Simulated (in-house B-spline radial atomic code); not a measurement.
# Am³⁶⁺: binding energies from hole states

Wanted: ΔSCF binding energies of Am³⁶⁺.

The numbers are computed with in-house B-spline radial atomic code version 1 (Dirac-Hartree-Fock, average of configuration, Fermi nucleus, basis-set limit), except any that are marked as measured or tabulated.

## Step 1: Starting point

- element: americium (Z = 95)
- charge: +36
- electrons: 59
- configuration: [Kr] 4d10 4f13
- Hamiltonian: Dirac-Coulomb
- nucleus: Fermi, rms radius 5.905 fm

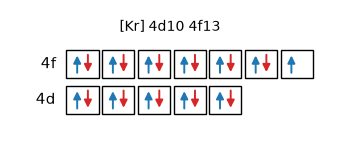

Occupation of the outer shells (arrows by Hund's rule).

The boxes draw the filling by Hund's rule, which heavy ions in jj coupling don't follow; these runs average over all states of the configuration.

Settings of the run:

```ini
Z = 95
electrons = 59.0
configuration = [Kr] 4d10 4f13
hamiltonian = dirac
method = hf
spin_polarised = False
nucleus = fermi
rms_radius = 5.9048
mass_number = 243
atomic_mass = 243.061379889
speed_of_light = 137.035999084
```

From the earlier run of the reference: total energy -29831.283382 hartree. Levels, eight at most:

| orbital | occupation | energy (eV) | <r> (bohr) |
| --- | --- | --- | --- |
| 3d5/2 | 6 | -5115.32 | 0.1347 |
| 4s1/2 | 2 | -2770.53 | 0.3002 |
| 4p1/2 | 2 | -2593.07 | 0.2975 |
| 4p3/2 | 4 | -2298.77 | 0.3304 |
| 4d3/2 | 4 | -2016.82 | 0.3235 |
| 4d5/2 | 6 | -1961.76 | 0.3332 |
| 4f5/2 | 5.57143 | -1596.55 | 0.3131 |
| 4f7/2 | 7.42857 | -1581.55 | 0.3176 |

## Step 2: The 1s hole

Settings of the run:

```ini
Z = 95
electrons = 58.0
configuration = 1s1 2s2 2p6 3s2 3p6 3d10 4s2 4p6 4d10 4f13
hamiltonian = dirac
method = hf
spin_polarised = False
nucleus = fermi
rms_radius = 5.9048
mass_number = 243
atomic_mass = 243.061379889
speed_of_light = 137.035999084
```

## Step 3: The 2s hole

The settings differ from step 2 so:

```diff
@@ -2,3 +2,3 @@
 electrons = 58.0
-configuration = 1s1 2s2 2p6 3s2 3p6 3d10 4s2 4p6 4d10 4f13
+configuration = 1s2 2s1 2p6 3s2 3p6 3d10 4s2 4p6 4d10 4f13
 hamiltonian = dirac
```

## Step 4: The 2p1/2 hole

In configurations, a minus sign after the shell means j = l − 1/2 and a plus sign j = l + 1/2; the count of electrons follows.

The settings differ from step 3 so:

```diff
@@ -2,3 +2,3 @@
 electrons = 58.0
-configuration = 1s2 2s1 2p6 3s2 3p6 3d10 4s2 4p6 4d10 4f13
+configuration = 1s2 2s2 2p-1 2p+4 3s2 3p6 3d10 4s2 4p6 4d10 4f13
 hamiltonian = dirac
```

## Step 5: The 2p3/2 hole

The settings differ from step 4 so:

```diff
@@ -2,3 +2,3 @@
 electrons = 58.0
-configuration = 1s2 2s2 2p-1 2p+4 3s2 3p6 3d10 4s2 4p6 4d10 4f13
+configuration = 1s2 2s2 2p-2 2p+3 3s2 3p6 3d10 4s2 4p6 4d10 4f13
 hamiltonian = dirac
```

## Step 6: The 3s hole

The settings differ from step 5 so:

```diff
@@ -2,3 +2,3 @@
 electrons = 58.0
-configuration = 1s2 2s2 2p-2 2p+3 3s2 3p6 3d10 4s2 4p6 4d10 4f13
+configuration = 1s2 2s2 2p6 3s1 3p6 3d10 4s2 4p6 4d10 4f13
 hamiltonian = dirac
```

## Step 7: The 3p1/2 hole

The settings differ from step 6 so:

```diff
@@ -2,3 +2,3 @@
 electrons = 58.0
-configuration = 1s2 2s2 2p6 3s1 3p6 3d10 4s2 4p6 4d10 4f13
+configuration = 1s2 2s2 2p6 3s2 3p-1 3p+4 3d10 4s2 4p6 4d10 4f13
 hamiltonian = dirac
```

## Step 8: The 3p3/2 hole

The settings differ from step 7 so:

```diff
@@ -2,3 +2,3 @@
 electrons = 58.0
-configuration = 1s2 2s2 2p6 3s2 3p-1 3p+4 3d10 4s2 4p6 4d10 4f13
+configuration = 1s2 2s2 2p6 3s2 3p-2 3p+3 3d10 4s2 4p6 4d10 4f13
 hamiltonian = dirac
```

## Step 9: The 3d3/2 hole

The settings differ from step 8 so:

```diff
@@ -2,3 +2,3 @@
 electrons = 58.0
-configuration = 1s2 2s2 2p6 3s2 3p-2 3p+3 3d10 4s2 4p6 4d10 4f13
+configuration = 1s2 2s2 2p6 3s2 3p6 3d-3 3d+6 4s2 4p6 4d10 4f13
 hamiltonian = dirac
```

Before running: What does each hole state cost in eV, and how does that compare with the orbital energies or single holes?

The runs gave:

| hole | ΔSCF (eV) | with Breit, QED, recoil (eV) | −ε of the parent (eV) | −ε less ΔSCF (eV) |
| --- | --- | --- | --- | --- |
| 1s | 127043.6 | 126219.8 | 127131.2 | 87.62 |
| 2s | 25155.4 | 25038.5 | 25201.0 | 45.64 |
| 2p1/2 | 24298.1 | 24180.9 | 24349.6 | 51.47 |
| 2p3/2 | 19800.6 | 19735.3 | 19845.6 | 45.00 |
| 3s | 7356.35 | 7330.56 | 7376.21 | 19.86 |
| 3p1/2 | 6968.18 | 6943.07 | 6989.56 | 21.38 |
| 3p3/2 | 5909.97 | 5896.37 | 5928.08 | 18.12 |
| 3d3/2 | 5304.16 | 5294.19 | 5325.68 | 21.52 |

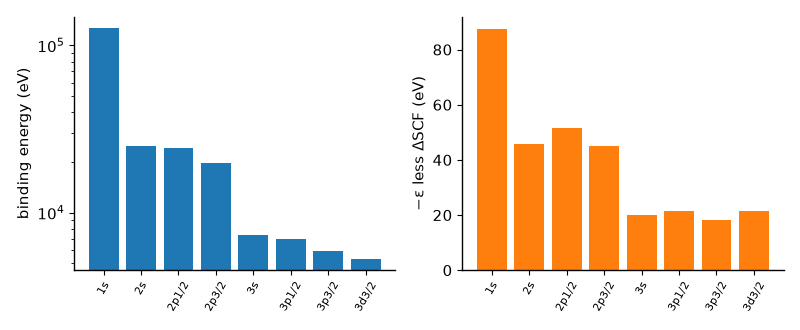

Binding energies (left) and their distance from the parent's orbital energies (right).

Every ΔSCF value lies below −ε, since the other electrons relax into the hole: by 87.6 eV for 1s and 21.52 eV for 3d3/2. The difference of the 1s and 2p3/2 holes gives a Kα1 line at 106484.5 eV for this charge state (with Breit, QED and recoil). The spin-orbit splitting of the 2p hole is 4445.62 eV with those corrections. Values are for the free ion, measured from the vacuum level.

Cost: 9 timed runs behind this took 1.2 to 1.4 s of wall time each (median 1.2 s), on one thread (processor not recorded).
